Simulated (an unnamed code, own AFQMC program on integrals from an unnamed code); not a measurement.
# B2 (triplet): AFQMC on the coupled-cluster ladder at distance B1–B2 = 5.344 Å, cc-pVDZ, part 2 of 2

unnamed code, Gaussian basis, and an in-house AFQMC program on its integrals; all values are calculated; cc-pVDZ, frozen cores.

### 10 B2PLYP (unrestricted)

Contents of in.yaml:

```yaml
crystal:
  periodic: [false, false, false]
  atoms:
    - {symbol: B, position_ang: [0.000000, 0.000000, 0.000000]}
    - {symbol: B, position_ang: [0.000000, 0.000000, 5.344000]}
basis:
  gaussian: {orbitals: cc-pVDZ}
magnetization: {spin_polarized: true, initial_magnetization: 2}
hamiltonian: {xc: {name: B2PLYP}}
correlation: {electrons: outside_noble_gas}
```

The run is started by

```console
dft run in.yaml --threads 1 --pin off --events-out ev --progress --plain --max-ram 5632MiB --backend cpu
```

The log of the run, shortened:

```text
Functional definition: B2PLYP
  name "B2PLYP"
  cite "Grimme, J. Chem. Phys. 124, 034108 (2006) doi:10.1063/1.2148954"
  cite "Becke, Phys. Rev. A 38, 3098 (1988) doi:10.1103/PhysRevA.38.3098"
  cite "Lee, Yang & Parr, Phys. Rev. B 37, 785 (1988) doi:10.1103/PhysRevB.37.785"
[...]
266 factors; integrals over basis functions are off by at most 4.7e-4 eV
[...]
mean field -1339.75922305 eV, -49.2352433257 hartree, gradient 4.7e-9 eV, S^2 2.008458; 20 other end points of the search recorded, 0 dependent functions left out
2 core orbitals not correlated: weight in the atoms' cores, before any rotation towards them, 1.000 or more for the frozen orbitals, at most 0.000 for the correlated occupied ones
reference -1339.75937280 eV, -49.2352488289 hartree; 4, 2 occupied and 22, 24 virtual orbitals, 266 factors
second order -2.64498922 eV of doubles, -0.00000000 eV of singles
Total energy: -1340.47351989 eV, -49.2614932503 hartree
```

Run time: 7.5 s. Hardware: 1 thread of AMD EPYC 7R13 (Zen 3), shared host; peak memory 1.5 GiB.

From the report: ⟨S²⟩ of the determinant 2.008 (pure triplet: 2.00).

### 11 Full CI (quintet)

Contents of in.yaml:

```yaml
crystal:
  periodic: [false, false, false]
  atoms:
    - {symbol: B, position_ang: [0.000000, 0.000000, 0.000000]}
    - {symbol: B, position_ang: [0.000000, 0.000000, 5.344000]}
basis:
  gaussian: {orbitals: cc-pVDZ}
magnetization: {spin_polarized: false, initial_magnetization: 4}
correlation: {method: fci, electrons: outside_noble_gas}
```

The run is started by

```console
dft run in.yaml --threads 1 --pin off --events-out ev --progress --plain --max-ram 16896MiB --backend cuda --devices 0, --max-vram 18GiB
```

The log of the run, shortened:

```text
Functional definition: HF
  name "HF"
  cite "Fock, Z. Phys. 61, 126 (1930) doi:10.1007/BF01340294"
  parent pbe
[...]
456 factors; integrals over basis functions are off by at most 2.7e-8 eV
[...]
mean field -1332.68686680 eV, -48.9753390274 hartree, gradient 2.2e-10 eV, S^2 6.000000; 22 other end points of the search recorded, 0 dependent functions left out
[...]
determinant -1328.38227917 eV, -48.8171483498 hartree, with singles and doubles -1333.11338258 eV, -48.9910131932 hartree
determinant -1328.30239810 eV, -48.8142127745 hartree, with singles and doubles -1333.08625421 eV, -48.9900162438 hartree
determinant -1328.15173195 eV, -48.8086758957 hartree, with singles and doubles -1333.09762858 eV, -48.9904342442 hartree
determinant -1328.10638892 eV, -48.8070095699 hartree, with singles and doubles -1333.08786895 eV, -48.9900755846 hartree
determinant -1328.10327169 eV, -48.8068950139 hartree, with singles and doubles -1333.08802701 eV, -48.9900813932 hartree
determinant -1328.38227917 eV, -48.8171483498 hartree, with singles and doubles -1334.00660340 eV, -49.0238384529 hartree
determinant -1328.30239810 eV, -48.8142127745 hartree, with singles and doubles -1334.00438742 eV, -49.0237570171 hartree
determinant -1328.15173195 eV, -48.8086758957 hartree, with singles and doubles -1333.98755648 eV, -49.0231384916 hartree
determinant -1328.10638892 eV, -48.8070095699 hartree, with singles and doubles -1333.98482360 eV, -49.0230380600 hartree
determinant -1328.10327169 eV, -48.8068950139 hartree, with singles and doubles -1333.98687546 eV, -49.0231134645 hartree
2 core orbitals not correlated: weight in the atoms' cores, before any rotation towards them, 1.000 or more for the frozen orbitals, at most 0.000 for the correlated occupied ones
reference -1328.38227917 eV, -48.8171483498 hartree; 5, 1 occupied and 21, 25 virtual orbitals, 456 factors
state -1334.74789517 eV, -49.0510804231 hartree
Total energy: -1334.74789517 eV, -49.0510804231 hartree
```

Run time: 42 s. Hardware: 1 × NVIDIA H100 80GB HBM3 with 1 thread of AMD EPYC 7R13 (Zen 3), shared host; peak host memory 1.5 GiB.

From the report: 214,888 determinants, symmetry Au.

### 12 CCSDT(Q) on UHF

Contents of in.yaml:

```yaml
crystal:
  periodic: [false, false, false]
  atoms:
    - {symbol: B, position_ang: [0.000000, 0.000000, 0.000000]}
    - {symbol: B, position_ang: [0.000000, 0.000000, 5.344000]}
basis:
  gaussian: {orbitals: cc-pVDZ}
magnetization: {spin_polarized: true, initial_magnetization: 2}
correlation: {method: ccsdt_q, electrons: outside_noble_gas}
```

Launched as before.

The log of the run, shortened:

```text
Functional definition: HF
  name "HF"
  cite "Fock, Z. Phys. 61, 126 (1930) doi:10.1007/BF01340294"
  parent pbe
[...]
456 factors; integrals over basis functions are off by at most 2.7e-8 eV
[...]
mean field -1334.99445692 eV, -49.0601414001 hartree, gradient 2.3e-11 eV, S^2 2.014904; 28 other end points of the search recorded, 0 dependent functions left out
determinant -1334.99445692 eV, -49.0601414001 hartree, with singles and doubles -1338.18660856 eV, -49.1774508091 hartree
determinant -1334.99315260 eV, -49.0600934671 hartree, with singles and doubles -1338.18516585 eV, -49.1773977904 hartree
determinant -1334.98788584 eV, -49.0598999174 hartree, with singles and doubles -1338.17937728 eV, -49.1771850646 hartree
determinant -1334.98556944 eV, -49.0598147911 hartree, with singles and doubles -1338.17719664 eV, -49.1771049273 hartree
[...]
determinant -1334.99315260 eV, -49.0600934671 hartree, with singles and doubles -1338.18606190 eV, -49.1774307197 hartree
determinant -1334.98788584 eV, -49.0598999174 hartree, with singles and doubles -1338.18089768 eV, -49.1772409380 hartree
determinant -1334.98556944 eV, -49.0598147911 hartree, with singles and doubles -1338.17881050 eV, -49.1771642357 hartree
determinant -1334.97852595 eV, -49.0595559475 hartree, with singles and doubles -1338.17274380 eV, -49.1769412885 hartree
2 core orbitals not correlated: weight in the atoms' cores, before any rotation towards them, 1.000 or more for the frozen orbitals, at most 0.000 for the correlated occupied ones
reference -1334.99445692 eV, -49.0601414001 hartree; 4, 2 occupied and 22, 24 virtual orbitals, 456 factors
second order -1.98885039 eV of doubles, -0.00000000 eV of singles
cycle   1  -2.68426322 eV  change   -7.0e-1 eV  update   8.9e-2
[...]
cycle  35  -3.25680300 eV  change    3.5e-8 eV  update   6.6e-7
perturbative correction -0.00010727 eV, -0.0000039419 hartree
Total energy: -1338.25136718 eV, -49.1798306445 hartree
```

Run time: 21 s. Hardware: 1 × NVIDIA H100 80GB HBM3 with 1 thread of AMD EPYC 7R13 (Zen 3), shared host; peak host memory 1.5 GiB.

From the report: ⟨S²⟩ of the determinant 2.015 (pure triplet: 2.00); correlation -3.2569 eV; T1 0.011; largest double amplitude 0.13.

### 13 CCSDTQ on UHF

Changes to in.yaml since step 12:

```diff
@@ -8,2 +8,2 @@
 magnetization: {spin_polarized: true, initial_magnetization: 2}
-correlation: {method: ccsdt_q, electrons: outside_noble_gas}
+correlation: {method: ccsdtq, electrons: outside_noble_gas}
```

Same command.

The log of the run, shortened:

```text
Functional definition: HF
  name "HF"
  cite "Fock, Z. Phys. 61, 126 (1930) doi:10.1007/BF01340294"
  parent pbe
[...]
456 factors; integrals over basis functions are off by at most 2.7e-8 eV
[...]
mean field -1334.99445692 eV, -49.0601414001 hartree, gradient 2.3e-11 eV, S^2 2.014904; 28 other end points of the search recorded, 0 dependent functions left out
determinant -1334.99445692 eV, -49.0601414001 hartree, with singles and doubles -1338.18660856 eV, -49.1774508091 hartree
determinant -1334.99315260 eV, -49.0600934671 hartree, with singles and doubles -1338.18516585 eV, -49.1773977904 hartree
determinant -1334.98788584 eV, -49.0598999174 hartree, with singles and doubles -1338.17937728 eV, -49.1771850646 hartree
determinant -1334.98556944 eV, -49.0598147911 hartree, with singles and doubles -1338.17719664 eV, -49.1771049273 hartree
[...]
determinant -1334.99315260 eV, -49.0600934671 hartree, with singles and doubles -1338.18606190 eV, -49.1774307197 hartree
determinant -1334.98788584 eV, -49.0598999174 hartree, with singles and doubles -1338.18089768 eV, -49.1772409380 hartree
determinant -1334.98556944 eV, -49.0598147911 hartree, with singles and doubles -1338.17881050 eV, -49.1771642357 hartree
determinant -1334.97852595 eV, -49.0595559475 hartree, with singles and doubles -1338.17274380 eV, -49.1769412885 hartree
2 core orbitals not correlated: weight in the atoms' cores, before any rotation towards them, 1.000 or more for the frozen orbitals, at most 0.000 for the correlated occupied ones
reference -1334.99445692 eV, -49.0601414001 hartree; 4, 2 occupied and 22, 24 virtual orbitals, 456 factors
second order -1.98885039 eV of doubles, -0.00000000 eV of singles
cycle   1  -2.68426322 eV  change   -7.0e-1 eV  update   8.9e-2
[...]
cycle  55  -3.25913768 eV  change   -9.0e-9 eV  update   5.4e-7
Total energy: -1338.25359460 eV, -49.1799125006 hartree
```

It took 52 s on 1 × NVIDIA H100 80GB HBM3 with 1 thread of AMD EPYC 7R13 (Zen 3), shared host; peak host memory 1.5 GiB.

From the report: ⟨S²⟩ of the determinant 2.015 (pure triplet: 2.00); correlation -3.2591 eV; T1 0.013; largest double amplitude 0.48.

### 14 Phaseless AFQMC, CISD trial on UHF

It reads the integrals that the CCSD(T) run on this determinant wrote.

The run is started by

```console
afqmc ham --method phaseless --trial cisd --walkers 4000 --populations 20 --least-time 60 --time-step 0.005 --steps-per-block 50 --equilibration-blocks 40 --max-blocks 4000 --target-error 0.00029 --factor-cut 1e-05 --start spin_pure --seed 4291 --release-times 0.24,0.51,0.99,1.62,2.4 --release-step 0.03 --release-every 3 --taylor-order 6
```

The log of the run:

```text
orbitals 26  electrons 4 2  factors 141 of 266
reference energy -49.06014094 Eh
CCSD correlation -0.11733332 Eh in 14 cycles, weight of the determinant in the CISD state 0.8761
energy of the start -49.177349 Eh
 block  time / (1/Eh)  mean weight  energy / Eh
     1     0.250  1.0000  -49.176347
     2     0.500  1.0001  -49.176205
     3     0.750  0.9999  -49.176395
     4     1.000  1.0001  -49.176709
     5     1.250  1.0000  -49.177067
     6     1.500  0.9999  -49.177369
     7     1.750  1.0001  -49.177762
     8     2.000  1.0000  -49.177833
     9     2.250  1.0000  -49.178069
    10     2.500  0.9999  -49.178425
    11     2.750  0.9998  -49.178738
    13     3.250  1.0001  -49.179073
    15     3.750  1.0001  -49.179110
    17     4.250  1.0000  -49.179122
    19     4.750  0.9999  -49.179363
    21     5.250  1.0002  -49.179379
    23     5.750  0.9997  -49.179033
    25     6.250  0.9998  -49.178882
    27     6.750  1.0001  -49.179858
    29     7.250  0.9996  -49.179300
    31     7.750  0.9999  -49.179231
    33     8.250  1.0000  -49.179164
    35     8.750  1.0001  -49.179560
    37     9.250  1.0000  -49.179739
    39     9.750  1.0001  -49.179206
    41    10.250  0.9997  -49.179057
    43    10.750  0.9999  -49.179171
    45    11.250  0.9998  -49.179066
    47    11.750  1.0002  -49.179507
    49    12.250  1.0000  -49.179092
    51    12.750  0.9999  -49.179043
    53    13.250  0.9999  -49.178975
    55    13.750  1.0000  -49.178905
    57    14.250  1.0003  -49.178510
    59    14.750  1.0000  -49.178429
    61    15.250  1.0001  -49.178924
    63    15.750  0.9999  -49.178676
    65    16.250  0.9998  -49.178995
    67    16.750  0.9999  -49.178481
    69    17.250  1.0000  -49.178752
    71    17.750  0.9999  -49.179142
    73    18.250  1.0000  -49.179088
    75    18.750  1.0000  -49.179007
    77    19.250  1.0000  -49.179292
    79    19.750  1.0002  -49.178688
    81    20.250  1.0000  -49.178832
    83    20.750  1.0001  -49.179095
    85    21.250  1.0002  -49.179192
    87    21.750  1.0000  -49.179104
    89    22.250  1.0001  -49.179184
error from the spread of 20 populations
released: time / (1/Eh)  energy / Eh  error  mean overlap
  0.24  -49.179115  0.000078  0.9982
  0.51  -49.179547  0.000220  0.9993
  0.99  -49.179469  0.000052  1.0002
  1.62  -49.179638  0.000070  1.0022
  2.40  -49.179634  0.000047  1.0094
energy -49.178980 +/- 0.000066 Eh
```

Hardware: 1 × NVIDIA H100 80GB HBM3 with 2 threads of AMD EPYC 7R13 (Zen 3), shared host.

Energy -1338.2282 ± 0.0018 eV. Caveats: constraint bias not in the error.

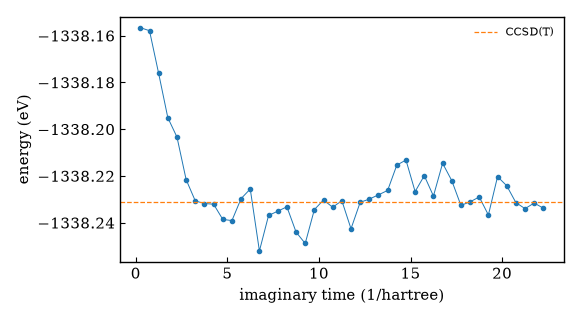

Block energies along the walk.

### 15 All levels side by side

The full CI on restricted orbitals is not used as the yardstick for these unrestricted rows.

On the UHF determinant, counted from CCSDTQ (a yardstick, not exact):

```csv
level,energy (eV),from CCSDTQ (kcal/mol),statistical error (kcal/mol)
HF,-1334.9944,+75.16,
MP2,-1336.9833,+29.29,
CCSD,-1338.1873,+1.53,
CCSD(T),-1338.2312,+0.52,
CCSDT(Q),-1338.2514,+0.05,
CCSDTQ,-1338.2536,0.00,
"Phaseless AFQMC, CISD trial, step 0.005, 4000 walkers",-1338.2282,+0.59,0.04
```

The functionals' totals stand on their own zeros and serve differences with other points: PBE -1339.210 eV; r2SCAN -1340.669 eV; PBE0 -1339.676 eV; B3LYP -1342.119 eV; wB97M-V -1341.330 eV; B2PLYP -1340.474 eV.

### 16 Summary of results

This closing draws on all 2 parts.

| quantity | value |
| --- | --- |
| CCSD(T) on UHF from CCSDTQ | +0.52 kcal/mol |
| Phaseless AFQMC, CISD trial on UHF from CCSDTQ | +0.59 ± 0.04 kcal/mol |

**Reading.** On UHF the phaseless walk with the CISD trial lies +0.59 kcal/mol from CCSDTQ, 14 times its error bar. Error bars are statistical and leave out the constraint, the time step and what remains of the start.
